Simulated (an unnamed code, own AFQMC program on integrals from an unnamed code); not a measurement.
# AlSiH2 (doublet): quantum Monte Carlo beside coupled cluster at distance Si1–Al2 = 4.537 Å, cc-pVDZ, part 2 of 2

unnamed code, Gaussian basis, and an in-house AFQMC program on its integrals; all values are calculated; cc-pVDZ, frozen cores. The steps go on from the part before.

## Step 8: CCSD(T) on UHF

Input file in.yaml:

```yaml
crystal:
  periodic: [false, false, false]
  atoms:
    - {symbol: Si, position_ang: [0.000000, 0.000000, 2.332925]}
    - {symbol: Al, position_ang: [0.000000, 0.000000, -2.204075]}
    - {symbol: H, position_ang: [0.000000, -1.380606, -3.002188]}
    - {symbol: H, position_ang: [0.000000, 1.380606, -3.002188]}
basis:
  gaussian: {orbitals: cc-pVDZ}
magnetization: {spin_polarized: true, initial_magnetization: 1}
correlation: {method: ccsd_t, electrons: outside_noble_gas, hamiltonian_folder: ham}
```

Run with:

```
$ dft run in.yaml --threads 1 --pin off --events-out ev --progress --plain --max-ram 1382MiB
```

What it wrote, cut to the lines that bear on the results:

```text
Functional definition: HF
  name "HF"
  cite "Fock, Z. Phys. 61, 126 (1930) doi:10.1007/BF01340294"
  parent pbe
[...]
451 factors; integrals over basis functions are off by at most 1.1e-3 eV
[...]
mean field -14473.10615596 eV, -531.8768410079 hartree, gradient 3.4e-9 eV, S^2 1.765842; 39 other end points of the search recorded, 0 dependent functions left out
determinant -14473.10615596 eV, -531.8768410079 hartree, with singles and doubles -14476.91072260 eV, -532.0166562529 hartree
determinant -14473.09895406 eV, -531.8765763429 hartree, with singles and doubles -14476.92389219 eV, -532.0171402264 hartree
determinant -14473.09067819 eV, -531.8762722104 hartree, with singles and doubles -14476.91674316 eV, -532.0168775044 hartree
determinant -14472.76874111 eV, -531.8644412408 hartree, with singles and doubles -14476.54918483 eV, -532.0033699849 hartree
[...]
determinant -14472.76571043 eV, -531.8643298654 hartree, with singles and doubles -14476.58719396 eV, -532.0047667946 hartree
determinant -14472.75666684 eV, -531.8639975195 hartree, with singles and doubles -14476.57947089 eV, -532.0044829772 hartree
determinant -14472.61875371 eV, -531.8589293056 hartree, with singles and doubles -14476.43921323 eV, -531.9993286032 hartree
determinant -14472.61010889 eV, -531.8586116141 hartree, with singles and doubles -14476.43203940 eV, -531.9990649700 hartree
10 core orbitals not correlated: weight in the atoms' cores, before any rotation towards them, 1.000 or more for the frozen orbitals, at most 0.000 for the correlated occupied ones
reference -14473.09895406 eV, -531.8765763429 hartree; 5, 4 occupied and 31, 32 virtual orbitals, 451 factors
second order -2.77106385 eV of doubles, -0.00000000 eV of singles
cycle   1  -3.82786719 eV  change    1.4e-7 eV  update   3.2e-6
perturbative correction -0.06377446 eV, -0.0023436683 hartree
Total energy: -14476.99059571 eV, -532.0195915357 hartree
```

Run time: 13 s. Hardware: 1 thread of Intel Xeon 6975P-C (Granite Rapids), shared host.

From the report: ⟨S²⟩ of the determinant 1.713 (pure doublet: 0.75); correlation -3.8916 eV; T1 0.016; largest double amplitude 0.10. The determinant is far from a pure spin state, so its energy mixes those of several spin states (harmless only where they are near-degenerate, as at dissociation).

This run also writes the integrals to the folder ham.

## Step 9: CCSDT(Q) on UHF

Edit in.yaml of step 8 so:

```diff
@@ -10,2 +10,2 @@
 magnetization: {spin_polarized: true, initial_magnetization: 1}
-correlation: {method: ccsd_t, electrons: outside_noble_gas, hamiltonian_folder: ham}
+correlation: {method: ccsdt_q, electrons: outside_noble_gas}
```

Launched as before.

What it wrote, cut to the lines that bear on the results:

```text
Functional definition: HF
  name "HF"
  cite "Fock, Z. Phys. 61, 126 (1930) doi:10.1007/BF01340294"
  parent pbe
[...]
838 factors; integrals over basis functions are off by at most 2.5e-7 eV
[...]
mean field -14473.10619724 eV, -531.8768425247 hartree, gradient 3.7e-9 eV, S^2 1.765842; 44 other end points of the search recorded, 0 dependent functions left out
determinant -14473.10619724 eV, -531.8768425247 hartree, with singles and doubles -14476.91076923 eV, -532.0166579665 hartree
determinant -14473.09899398 eV, -531.8765778099 hartree, with singles and doubles -14476.92393616 eV, -532.0171418424 hartree
determinant -14473.09071841 eV, -531.8762736883 hartree, with singles and doubles -14476.91678777 eV, -532.0168791438 hartree
determinant -14472.76880502 eV, -531.8644435894 hartree, with singles and doubles -14476.54925436 eV, -532.0033725404 hartree
[...]
determinant -14472.75672315 eV, -531.8639995889 hartree, with singles and doubles -14476.57952867 eV, -532.0044851006 hartree
determinant -14472.61880922 eV, -531.8589313454 hartree, with singles and doubles -14476.43927188 eV, -531.9993307586 hartree
determinant -14472.61016467 eV, -531.8586136640 hartree, with singles and doubles -14476.43209827 eV, -531.9990671333 hartree
10 core orbitals not correlated: weight in the atoms' cores, before any rotation towards them, 1.000 or more for the frozen orbitals, at most 0.000 for the correlated occupied ones
reference -14473.09899398 eV, -531.8765778099 hartree; 5, 4 occupied and 31, 32 virtual orbitals, 838 factors
second order -2.77110271 eV of doubles, -0.00000000 eV of singles
cycle   1  -3.49002397 eV  change   -7.2e-1 eV  update   7.8e-2
[...]
cycle   2  -3.94935169 eV  change    3.0e-8 eV  update   3.5e-7
perturbative correction -0.01220767 eV, -0.0004486235 hartree
Total energy: -14477.06055333 eV, -532.0221624309 hartree
```

Wall time 36 s (1 thread of Intel Xeon 6975P-C (Granite Rapids), shared host); peak memory 0.29 GiB.

From the report: ⟨S²⟩ of the determinant 1.713 (pure doublet: 0.75); correlation -3.9616 eV; T1 0.036; largest double amplitude 0.34. The determinant is far from a pure spin state, so its energy mixes those of several spin states (harmless only where they are near-degenerate, as at dissociation).

## Step 10: Phaseless AFQMC, CISD trial on UHF

It reads the integrals that the CCSD(T) run on this determinant wrote.

Run with:

```
$ afqmc ham --method phaseless --trial cisd --walkers 60 --populations 1 --least-time 40 --time-step 0.005 --steps-per-block 50 --equilibration-blocks 40 --max-blocks 300 --target-error 0.00072 --factor-cut 1e-05 --start spin_pure --seed 2575 --release-times 0.24,0.51,0.99,1.62,2.4 --release-step 0.03 --release-every 4 --taylor-order 6
```

What it wrote:

```text
orbitals 36  electrons 5 4  factors 244 of 451
reference energy -531.87657634 Eh
CCSD correlation -0.14067160 Eh in 18 cycles, weight of the determinant in the CISD state 0.8840
energy of the start -532.008678 Eh
 block  time / (1/Eh)  mean weight  energy / Eh
     1     0.250  1.0002  -532.010821
     2     0.500  1.0015  -532.013387
     3     0.750  1.0023  -532.015819
     4     1.000  0.9992  -532.017290
     5     1.250  1.0028  -532.017528
     6     1.500  1.0004  -532.018199
     7     1.750  0.9994  -532.018522
     8     2.000  1.0011  -532.018501
     9     2.250  0.9995  -532.020376
    10     2.500  0.9986  -532.021166
    11     2.750  0.9991  -532.021471
    16     4.000  0.9974  -532.023630
    21     5.250  1.0005  -532.023448
    26     6.500  0.9999  -532.019662
    31     7.750  0.9979  -532.020769
    36     9.000  1.0004  -532.022226
    41    10.250  0.9993  -532.022202
    46    11.500  0.9978  -532.019977
    51    12.750  1.0002  -532.021085
    56    14.000  0.9972  -532.020482
    61    15.250  0.9995  -532.021074
    66    16.500  1.0013  -532.023826
    71    17.750  0.9986  -532.022855
    76    19.000  0.9987  -532.022113
    81    20.250  0.9995  -532.023350
    86    21.500  0.9994  -532.021244
    91    22.750  0.9991  -532.025169
    96    24.000  1.0007  -532.022148
   101    25.250  1.0000  -532.022537
   106    26.500  1.0014  -532.020293
   111    27.750  1.0007  -532.021311
   116    29.000  1.0002  -532.025930
   121    30.250  0.9993  -532.020482
   126    31.500  0.9989  -532.023423
   131    32.750  1.0012  -532.025680
   136    34.000  0.9989  -532.024548
   141    35.250  1.0017  -532.021903
   146    36.500  1.0014  -532.022939
   151    37.750  1.0002  -532.017093
   156    39.000  0.9996  -532.018780
   161    40.250  1.0007  -532.019603
   166    41.500  0.9997  -532.021807
   171    42.750  1.0008  -532.022335
   176    44.000  1.0008  -532.022400
   181    45.250  1.0008  -532.017102
   186    46.500  1.0008  -532.023464
   191    47.750  0.9996  -532.018803
   196    49.000  0.9990  -532.022069
blocks merged  error / Eh  count
     1  0.000163  160
     2  0.000215  80
     4  0.000269  40
     8  0.000332  20
    16  0.000321  10
released: time / (1/Eh)  energy / Eh  error  mean overlap
  0.24  -532.022418  0.000375  0.9948
  0.51  -532.022743  0.000308  0.9783
  0.99  -532.022711  0.000327  0.9779
  1.62  -532.022153  0.000405  0.9908
  2.40  -532.022421  0.000397  0.9992
energy -532.022083 +/- 0.000332 Eh
```

Hardware: 1 thread of Intel Xeon 6975P-C (Granite Rapids), shared host.

Energy -14477.0584 ± 0.0090 eV. Caveats: constraint bias not in the error.

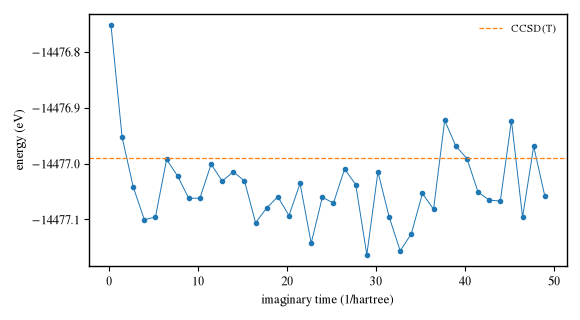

Block energies along the walk.

## Step 11: Phaseless AFQMC, single-determinant trial on UHF

It reads the integrals that the CCSD(T) run on this determinant wrote.

Run with:

```
$ afqmc ham --method phaseless --trial hf --walkers 120 --populations 1 --least-time 40 --time-step 0.005 --steps-per-block 20 --equilibration-blocks 160 --max-blocks 600 --target-error 0.00216 --factor-cut 1e-05 --start spin_pure --seed 3909 --taylor-order 6
```

What it wrote:

```text
orbitals 36  electrons 5 4  factors 244 of 451
reference energy -531.87657634 Eh
CCSD correlation -0.14067160 Eh in 18 cycles, weight of the determinant in the CISD state 0.8840
energy of the start -531.880001 Eh
 block  time / (1/Eh)  mean weight  energy / Eh
     1     0.100  1.0003  -531.899814
     2     0.200  1.0006  -531.914872
     3     0.300  0.9996  -531.926453
     4     0.400  0.9999  -531.938003
     5     0.500  1.0001  -531.953121
     6     0.600  1.0013  -531.962034
     7     0.700  1.0004  -531.968335
     8     0.800  1.0000  -531.978696
     9     0.900  1.0004  -531.980189
    10     1.000  1.0013  -531.984320
    15     1.500  0.9993  -532.002979
    29     2.900  0.9982  -532.020338
    43     4.300  1.0021  -532.001795
    57     5.700  1.0001  -532.012214
    71     7.100  1.0001  -532.014853
    85     8.500  0.9994  -532.024568
    99     9.900  1.0004  -532.021261
   113    11.300  1.0003  -532.015874
   127    12.700  0.9995  -532.024123
   141    14.100  1.0005  -532.028367
   155    15.500  1.0010  -532.026230
   169    16.900  1.0007  -532.015574
   183    18.300  1.0007  -532.015353
   197    19.700  1.0004  -532.019801
   211    21.100  1.0009  -532.020246
   225    22.500  0.9995  -532.022512
   239    23.900  0.9992  -532.014445
   253    25.300  0.9991  -532.013814
   267    26.700  1.0000  -532.026172
   281    28.100  1.0004  -532.025853
   295    29.500  0.9998  -532.014088
   309    30.900  1.0005  -532.027599
   323    32.300  0.9987  -532.026721
   337    33.700  1.0005  -532.018120
   351    35.100  1.0001  -532.020151
   365    36.500  0.9993  -532.008884
   379    37.900  1.0004  -532.024057
   393    39.300  1.0025  -532.014717
   407    40.700  1.0000  -532.004760
   421    42.100  1.0004  -532.008167
   435    43.500  0.9984  -532.023285
   449    44.900  1.0008  -532.026142
   463    46.300  0.9998  -532.029568
   477    47.700  1.0004  -532.020313
   491    49.100  0.9997  -532.015147
   505    50.500  1.0002  -532.023384
   519    51.900  0.9991  -532.025766
   533    53.300  1.0000  -532.027719
   547    54.700  1.0004  -532.015783
blocks merged  error / Eh  count
     1  0.000422  400
     2  0.000521  200
     4  0.000653  100
     8  0.000793  50
    16  0.000978  25
    32  0.001080  12
energy -532.019315 +/- 0.000978 Eh
```

Energy -14476.9831 ± 0.0266 eV. Caveats: constraint bias not in the error.

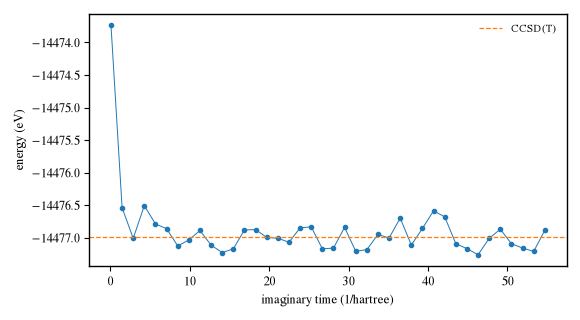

Block energies along the walk.

## Step 12: AFQMC on the ladder

On the UHF determinant, counted from CCSDT(Q) (a yardstick, not exact):

| level | energy (eV) | from CCSDT(Q) (kcal/mol) | statistical error (kcal/mol) |
| --- | --- | --- | --- |
| HF | -14473.0990 | +91.36 |  |
| MP2 | -14475.8700 | +27.45 |  |
| CCSD | -14476.9268 | +3.08 |  |
| CCSD(T) | -14476.9906 | +1.61 |  |
| CCSDT(Q) | -14477.0606 | 0.00 |  |
| Phaseless AFQMC, CISD trial, step 0.005, 60 walkers | -14477.0584 | +0.05 | 0.21 |
| Phaseless AFQMC, single-determinant trial, step 0.005, 120 walkers | -14476.9831 | +1.79 | 0.61 |

The functionals' totals stand on their own zeros and serve differences with other points: PBE -14493.734 eV; r2SCAN -14500.095 eV; PBE0 -14495.203 eV; B3LYP -14502.968 eV; wB97M-V -14500.400 eV; B2PLYP -14495.011 eV.

## Step 13: Summary of results

This closing draws on all 2 parts.

| quantity | value |
| --- | --- |
| CCSD(T) on UHF from CCSDT(Q) | +1.61 kcal/mol |
| Phaseless AFQMC, CISD trial on UHF from CCSDT(Q) | +0.05 ± 0.21 kcal/mol |
| Phaseless AFQMC, single-determinant trial on UHF from CCSDT(Q) | +1.79 ± 0.61 kcal/mol |

In words: On UHF the phaseless walk with the CISD trial lies +0.05 kcal/mol from CCSDT(Q), within three error bars. Error bars are statistical and leave out the constraint, the time step and what remains of the start.
